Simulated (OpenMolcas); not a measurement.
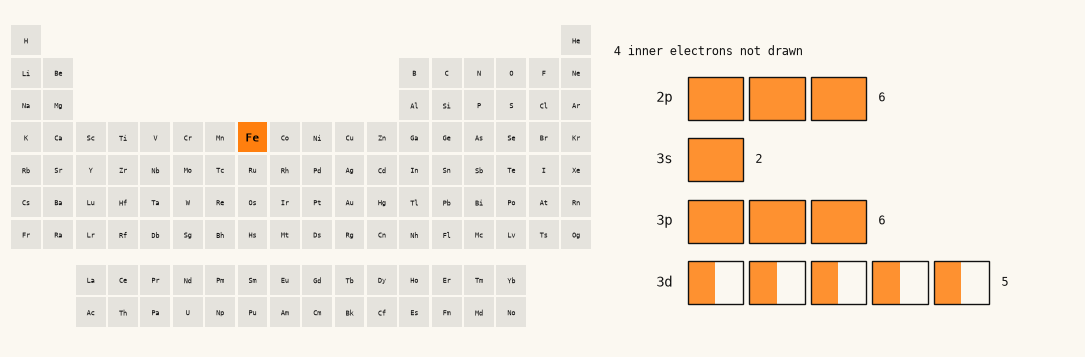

Figure 1. Left, the place of iron in the periodic table; right, the outer shells of the leading configuration of the lowest level: a box for each of the 2l + 1 orbitals, shaded by the share of the shell that is filled, with the electron count at the right.

## Multiconfigurational calculation, with input and output: Fe³⁺

- system: Fe³⁺, among 6 point charges of −2 e at 1.92 Å, octahedron (Oh), whose field is part of the energies.
- method: state-averaged SS-CASPT2, IPEA shift 0.25, imaginary shift 0.1 hartree, closed shells 3s 3p correlated, active space 5 electrons in the shell 3d, basis ANO-RCC-VDZP, DKH2 scalar Hamiltonian, spin-orbit coupling by RASSI with atomic mean-field integrals (OpenMolcas)

Input file:
```
&GATEWAY
Coord
1

Fe 0.0 0.0 0.0
Basis=ANO-RCC-VDZP
Group=XYZ
NoMove
AngMom=0.0 0.0 0.0
AMFI
XField
3 Angstrom 0
1.920000 0.000000 0.000000 -2.000000
0.000000 1.920000 0.000000 -2.000000
0.000000 0.000000 1.920000 -2.000000
&SEWARD
&RASSCF
FileOrb=start.orb
Symmetry=1
Spin=6
nActEl=5 0 0
Inactive=3 6
Ras2=5 0
CIRoot=1 1 1
SDav=1
CIMx=300
Iter=120 100
PrWF=0.3
OrbListing=Nothing
MaxOrb=0
>>> COPY $Project.JobIph JOB001
&RASSCF
FileOrb=start.orb
Symmetry=1
Spin=4
nActEl=5 0 0
Inactive=3 6
Ras2=5 0
CIRoot=24 24 1
SDav=24
CIMx=300
Iter=120 100
PrWF=0.3
OrbListing=Nothing
MaxOrb=0
>>> COPY $Project.JobIph JOB002
&RASSCF
FileOrb=start.orb
Symmetry=1
Spin=2
nActEl=5 0 0
Inactive=3 6
Ras2=5 0
CIRoot=75 75 1
SDav=75
CIMx=300
Iter=120 100
PrWF=0.3
OrbListing=Nothing
MaxOrb=0
>>> COPY $Project.JobIph JOB003
&RASSI
NrOfJobIphs=3 1 24 75
1
1 2 3 4 5 6 7 8 9 10 11 12 13 14 15 16 17 18 19 20 21 22 23 24
1 2 3 4 5 6 7 8 9 10 11 12 13 14 15 16 17 18 19 20 21 22 23 24 25 26 27
28 29 30 31 32 33 34 35 36 37 38 39 40 41 42 43 44 45 46 47 48 49 50 51
52 53 54 55 56 57 58 59 60 61 62 63 64 65 66 67 68 69 70 71 72 73 74 75
IphNames
JOB001
JOB002
JOB003
EJob
SpinOrbit
DIPRint=1.0
SOCoupling=1000.0
Subsets=2
Property=9
'ANGMOM' 1 'ANGMOM' 2 'ANGMOM' 3 'MLTPL  1' 1 'MLTPL  1' 2 'MLTPL  1' 3
'AMFI' 1 'AMFI' 2 'AMFI' 3
SOProperty=3
'ANGMOM' 1 'ANGMOM' 2 'ANGMOM' 3
>>> COPY JOB001 $Project.JobIph
&CASPT2
Multistate=1 1
Frozen=2 3
IPEA=0.25
Imaginary=0.1
MaxIter=60
WThr=0.0 0.3 0.05
PrWF=0.5
NoMix
>>> COPY JOB002 $Project.JobIph
&CASPT2
Multistate=24 1 2 3 4 5 6 7 8 9 10 11 12 13 14 15 16 17 18 19 20 21 22
23 24
NoMult
Frozen=2 3
IPEA=0.25
Imaginary=0.1
MaxIter=60
WThr=0.0 0.3 0.05
PrWF=0.5
NoMix
>>> COPY JOB003 $Project.JobIph
&CASPT2
Multistate=75 1 2 3 4 5 6 7 8 9 10 11 12 13 14 15 16 17 18 19 20 21 22
23 24 25 26 27 28 29 30 31 32 33 34 35 36 37 38 39 40 41 42 43 44 45 46
47 48 49 50 51 52 53 54 55 56 57 58 59 60 61 62 63 64 65 66 67 68 69 70
71 72 73 74 75
NoMult
Frozen=2 3
IPEA=0.25
Imaginary=0.1
MaxIter=60
WThr=0.0 0.3 0.05
PrWF=0.5
NoMix
```

The file start.orb holds starting orbitals from an earlier step. A driver script formed the levels outside the program, from RASSI's spin-orbit matrix and the CASPT2 energies (for multi-state variants, the effective Hamiltonian), averaged over the components of each term or state. The log and the time are those of the CASPT2 step.

Log (extracts):
```
--- CASPT2 ---
Orbital specifications:
      -----------------------

      Symmetry species                           1   2
                                                ag  au
      Frozen orbitals                            2   3
      Inactive orbitals                          1   3
      Active orbitals                            5   0
      Secondary orbitals                         7  13
      Deleted orbitals                           0   0
      Number of basis functions                 15  19
Type of calculation                        SS-CASPT2
      Fock operator                              state-specific
      IPEA shift                                 0.25
      Real shift                                 0.00
      Imaginary shift                            0.10
      The input orbitals will be transformed to quasi-canonical
Reference energy:       -1279.4031632287
      E2 (Non-variational):      -0.2648196596
      Shift correction:          -0.0000772235
      E2 (Variational):          -0.2648968831
      Total energy:           -1279.6680601118
      Residual norm:              0.0000000700
      Reference weight:           0.96062
      Contributions to the CASPT2 correlation energy
      Active & Virtual Only:         -0.0525102319
      One Inactive Excited:          -0.1362759933
      Two Inactive Excited:          -0.0760334344
::    CASPT2 Root  1     Total energy:  -1279.66806011
--- CASPT2 ---
Orbital specifications:
      -----------------------

      Symmetry species                           1   2
                                                ag  au
      Frozen orbitals                            2   3
      Inactive orbitals                          1   3
      Active orbitals                            5   0
      Secondary orbitals                         7  13
      Deleted orbitals                           0   0
      Number of basis functions                 15  19
Type of calculation                        SS-CASPT2
      Fock operator                              state-specific
      IPEA shift                                 0.25
      Real shift                                 0.00
      Imaginary shift                            0.10
      The input orbitals will be transformed to quasi-canonical
Reference energy:       -1279.2420375918
      E2 (Non-variational):      -0.2786277178
      Shift correction:          -0.0000926706
      E2 (Variational):          -0.2787203884
      Total energy:           -1279.5207579801
      Residual norm:              0.0000008573
      Reference weight:           0.95725
      Contributions to the CASPT2 correlation energy
      Active & Virtual Only:         -0.0586884585
      One Inactive Excited:          -0.1413238465
      Two Inactive Excited:          -0.0786154128
Reference energy:       -1279.2420375918
      E2 (Non-variational):      -0.2785724419
      Shift correction:          -0.0000925940
      E2 (Variational):          -0.2786650360
      Total energy:           -1279.5207026277
      Residual norm:              0.0000008357
      Reference weight:           0.95727
      Contributions to the CASPT2 correlation energy
      Active & Virtual Only:         -0.0586756320
      One Inactive Excited:          -0.1412881654
      Two Inactive Excited:          -0.0786086445
::    CASPT2 Root  1     Total energy:  -1279.52075798
::    CASPT2 Root  2     Total energy:  -1279.52070263
::    CASPT2 Root  3     Total energy:  -1279.51935843
::    CASPT2 Root  4     Total energy:  -1279.51315131
::    CASPT2 Root  5     Total energy:  -1279.51294028
::    CASPT2 Root  6     Total energy:  -1279.51317877
::    CASPT2 Root  7     Total energy:  -1279.51039674
::    CASPT2 Root  8     Total energy:  -1279.51042903
::    CASPT2 Root  9     Total energy:  -1279.50895575
::    CASPT2 Root 10     Total energy:  -1279.47826707
::    CASPT2 Root 11     Total energy:  -1279.47837137
::    CASPT2 Root 12     Total energy:  -1279.47836764
::    CASPT2 Root 13     Total energy:  -1279.48299149
::    CASPT2 Root 14     Total energy:  -1279.48311755
::    CASPT2 Root 15     Total energy:  -1279.48316964
::    CASPT2 Root 16     Total energy:  -1279.47795944
::    CASPT2 Root 17     Total energy:  -1279.47804671
::    CASPT2 Root 18     Total energy:  -1279.41260916
::    CASPT2 Root 19     Total energy:  -1279.41257120
::    CASPT2 Root 20     Total energy:  -1279.41277519
::    CASPT2 Root 21     Total energy:  -1279.40556353
::    CASPT2 Root 22     Total energy:  -1279.40251079
::    CASPT2 Root 23     Total energy:  -1279.40240224
::    CASPT2 Root 24     Total energy:  -1279.40240172
--- CASPT2 ---
Orbital specifications:
      -----------------------

      Symmetry species                           1   2
                                                ag  au
      Frozen orbitals                            2   3
      Inactive orbitals                          1   3
      Active orbitals                            5   0
      Secondary orbitals                         7  13
      Deleted orbitals                           0   0
      Number of basis functions                 15  19
Type of calculation                        SS-CASPT2
      Fock operator                              state-specific
      IPEA shift                                 0.25
      Real shift                                 0.00
      Imaginary shift                            0.10
      The input orbitals will be transformed to quasi-canonical
Reference energy:       -1279.1729008795
      E2 (Non-variational):      -0.2787883736
      Shift correction:          -0.0000996053
      E2 (Variational):          -0.2788879789
      Total energy:           -1279.4517888584
      Residual norm:              0.0000002075
      Reference weight:           0.95689
      Contributions to the CASPT2 correlation energy
      Active & Virtual Only:         -0.0576576702
      One Inactive Excited:          -0.1482860458
      Two Inactive Excited:          -0.0728446576
Reference energy:       -1279.1729008795
      E2 (Non-variational):      -0.2787557199
      Shift correction:          -0.0000995675
      E2 (Variational):          -0.2788552874
      Total energy:           -1279.4517561668
      Residual norm:              0.0000002079
      Reference weight:           0.95690
      Contributions to the CASPT2 correlation energy
      Active & Virtual Only:         -0.0576464242
      One Inactive Excited:          -0.1482671898
      Two Inactive Excited:          -0.0728421058
::    CASPT2 Root  1     Total energy:  -1279.45178886
::    CASPT2 Root  2     Total energy:  -1279.45175617
::    CASPT2 Root  3     Total energy:  -1279.45181556
::    CASPT2 Root  4     Total energy:  -1279.44791028
::    CASPT2 Root  5     Total energy:  -1279.44492294
::    CASPT2 Root  6     Total energy:  -1279.44483661
::    CASPT2 Root  7     Total energy:  -1279.44442413
::    CASPT2 Root  8     Total energy:  -1279.44401802
::    CASPT2 Root  9     Total energy:  -1279.44391977
::    CASPT2 Root 10     Total energy:  -1279.44398156
::    CASPT2 Root 11     Total energy:  -1279.44074954
::    CASPT2 Root 12     Total energy:  -1279.44069489
::    CASPT2 Root 13     Total energy:  -1279.43664539
::    CASPT2 Root 14     Total energy:  -1279.43446762
::    CASPT2 Root 15     Total energy:  -1279.43437354
::    CASPT2 Root 16     Total energy:  -1279.43433292
::    CASPT2 Root 17     Total energy:  -1279.42894658
::    CASPT2 Root 18     Total energy:  -1279.42896777
::    CASPT2 Root 19     Total energy:  -1279.42006962
::    CASPT2 Root 20     Total energy:  -1279.42013076
::    CASPT2 Root 21     Total energy:  -1279.42011011
::    CASPT2 Root 22     Total energy:  -1279.40705715
::    CASPT2 Root 23     Total energy:  -1279.40949262
::    CASPT2 Root 24     Total energy:  -1279.40935661
::    CASPT2 Root 25     Total energy:  -1279.40930678
::    CASPT2 Root 26     Total energy:  -1279.39655039
::    CASPT2 Root 27     Total energy:  -1279.39659342
::    CASPT2 Root 28     Total energy:  -1279.39653983
::    CASPT2 Root 29     Total energy:  -1279.39333250
::    CASPT2 Root 30     Total energy:  -1279.39313566
```

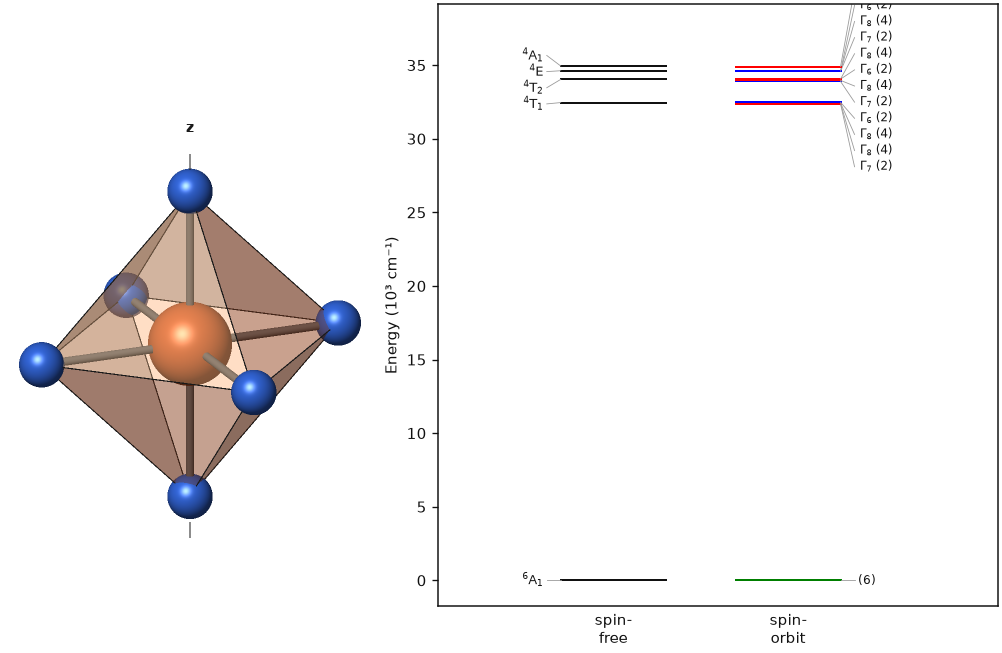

Figure 2. Fe³⁺ (3d⁵) among 6 point charges of −2 e at 1.92 Å, arranged as: octahedron (Oh), with its levels. Labels give the representation in O, Td, D4 or D3 as the site allows (double group for half-integer spin) where it could be assigned and, in brackets, the degeneracy; spin-free states, where drawn, share the zero of the spin-orbit levels. The ground level is 6-fold degenerate, 100 % from states of spin multiplicity 6. The next level lies at 32,400 cm⁻¹ (Γ₇). The lowest spin-free state is ⁶A₁, from the free-ion S term.

Results in brief:

```
                                 quantity                                                     value
                                  outcome  converged; degenerate states are split by up to 307 cm⁻¹
      energy of the lowest spin-free term                                       −1279.66806 hartree
    energy of the lowest spin-orbit level                                       −1279.66820 hartree
                CASPT2 correlation energy                                           −0.2649 hartree
largest spread among components of a term                                                307.2 cm⁻¹
                  lowest reference weight                                                     0.948
                                 hardware                                 1 CPU thread, shared host
                                wall time                                                     5.1 s
```

Notes:

The components of ⁴T1, which symmetry makes degenerate, are split by 307 cm⁻¹ in CASPT2, and those of 5 more by over 50 cm⁻¹. This is an artefact; the levels of such states rest on averages and are uncertain by about as much. Caveats: point charges lack covalency, field too small at true ligand charges; small active space favours high spin, ground spin may be wrong.

Time and hardware: the OpenMolcas run behind this took 5.1 s (wall time) on one thread (processor not recorded).
